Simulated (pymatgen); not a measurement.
# How thermal motion changes the powder pattern of Cu₃P

Cu₃P in the trigonal space group P3̄m1, with a = 4.092 Å and c = 7.186 Å. The lines were computed for Ag Kα radiation (0.5609 Å) by kinematic theory, once with the atoms at rest and then with B factors that average 1.10 Å², 2.20 Å² and 4.40 Å². Each pattern is scaled to its strongest line; the right panel compares each line with its height for atoms at rest, relative to the line at the lowest angle.

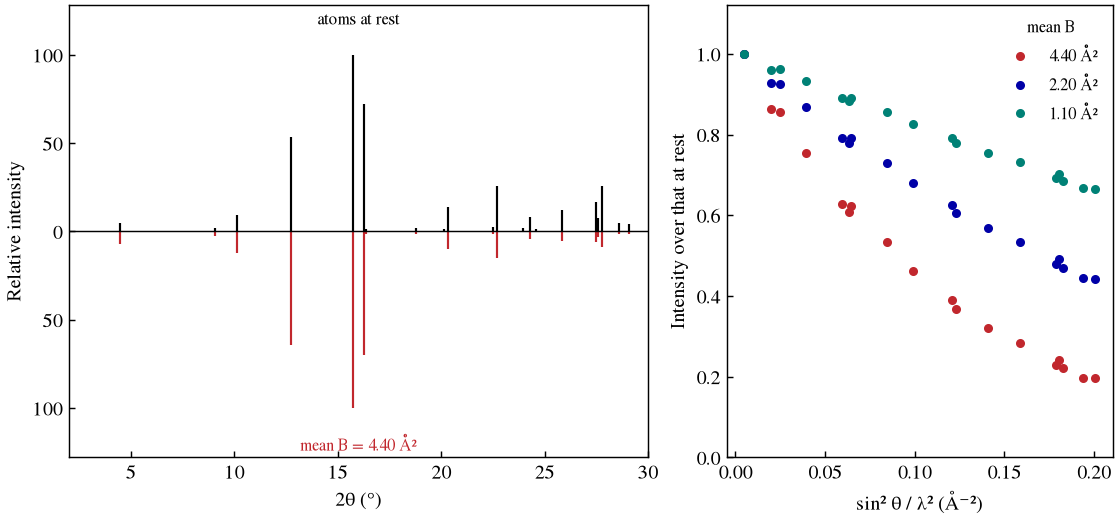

Thermal motion leaves every line where it is and weakens it by exp(−2B sin² θ/λ²), the more the higher the angle. (025) at 29.10°, the line at the highest angle that all runs share, keeps 20 % of its intensity when B averages 4.40 Å², measured against (001) at 4.47°. The formula with that mean B gives 18 %.

Measured cost of the runs behind these results (pymatgen, X-ray powder pattern, Cu3P): 4 runs, 1.2 to 1.3 s each, on 1 thread of Arm Neoverse V2, shared host.
